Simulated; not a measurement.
Single-point calculation of SiH3ClO

System: SiH3ClO.
Method: RKS CAM-B3LYP-D4/def2-TZVPP.

The geometry comes from this level: PBE0-D4/def2-TZVP.

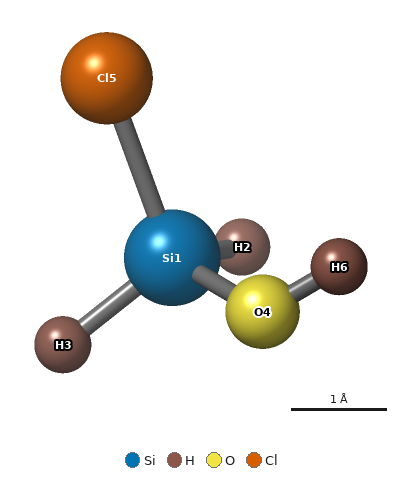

Figure 1. The structure (ball-and-stick view, seen at a tilt; atoms are numbered from 1 in the order of the input).

Input file:
```yaml
crystal:
  periodic: [false, false, false]
  atoms:
    - {symbol: Si, position_ang: [-0.523581, 0.781443, -0.674729]}
    - {symbol: H, position_ang: [-1.056910, 1.710679, -1.696941]}
    - {symbol: H, position_ang: [-1.408692, 0.655070, 0.497142]}
    - {symbol: O, position_ang: [-0.327668, -0.729117, -1.262016]}
    - {symbol: Cl, position_ang: [1.266764, 1.583543, -0.061960]}
    - {symbol: H, position_ang: [0.230622, -0.854823, -2.030904]}
basis:
  gaussian: {orbitals: def2-TZVPP}
hamiltonian: {xc: {name: CAM-B3LYP}, dispersion: d4}
```

Launched with:
```bash
dft run in.yaml --threads 4 --pin off --events-out ev --progress --plain --max-ram 9574MiB
```

Log:
```
Functional definition: CAM-B3LYP
  name "CAM-B3LYP"
  cite "Yanai, Tew & Handy, Chem. Phys. Lett. 393, 51 (2004) doi:10.1016/j.cplett.2004.06.011"
  cite "Iikura, Tsuneda, Yanai & Hirao, J. Chem. Phys. 115, 3540 (2001) doi:10.1063/1.1383587"
  cite "Becke, Phys. Rev. A 38, 3098 (1988) doi:10.1103/PhysRevA.38.3098"
  cite "Lee, Yang & Parr, Phys. Rev. B 37, 785 (1988) doi:10.1103/PhysRevB.37.785"
  cite "Vosko, Wilk & Nusair, Can. J. Phys. 58, 1200 (1980) doi:10.1139/p80-159"
  parameter alpha = 0.19
  parameter beta = 0.46
  parameter omega = 0.33/bohr
  parameter ac = 0.81
  # Exact exchange under (alpha + beta erf(omega r))/r, Becke's under what is left of 1/r.
  exchange = (1 - alpha - beta)*b88_x + beta*b88_x_sr(omega) + alpha*exact_x + beta*exact_x_lr(omega)
  correlation = (1 - ac)*vwn5_c + ac*lyp_c
932 factors; their error is unknown
200 factors; integrals over basis functions are off by at most 1.5e-5 eV
mean field evaluation 1: about -22496.3915 eV, gradient 5.1e1 eV
mean field evaluation 2: about -22492.5645 eV, gradient 7.0e1 eV
mean field evaluation 4: about -22500.3671 eV, gradient 1.6e0 eV
mean field evaluation 8: about -22500.3690 eV, gradient 7.4e-2 eV
mean field evaluation 16: about -22500.4032 eV, gradient 1.5e-5 eV
mean field -22500.40318911 eV, -826.8745658789 hartree, gradient 1.5e-5 eV, S^2 0.000000; 0 other end points of the search recorded, 0 dependent functions left out
reference -22500.40330193 eV, -826.8745700249 hartree; 21, 21 occupied and 136, 136 virtual orbitals, 932 factors
Total energy: -22500.49423327 eV, -826.8779116899 hartree
```

Key numbers:

```csv
quantity,value
outcome,converged
total energy,−22500.4942 eV
mean-field energy,−22500.4033 eV
dispersion energy,−0.0909 eV
SCF solution under orbital rotations,stable
hardware,"4 threads of Arm Neoverse V2, 23 GiB of memory available, shared host"
wall time,1 s (CPU time 3.4 s)
peak memory,0.52 GiB
```
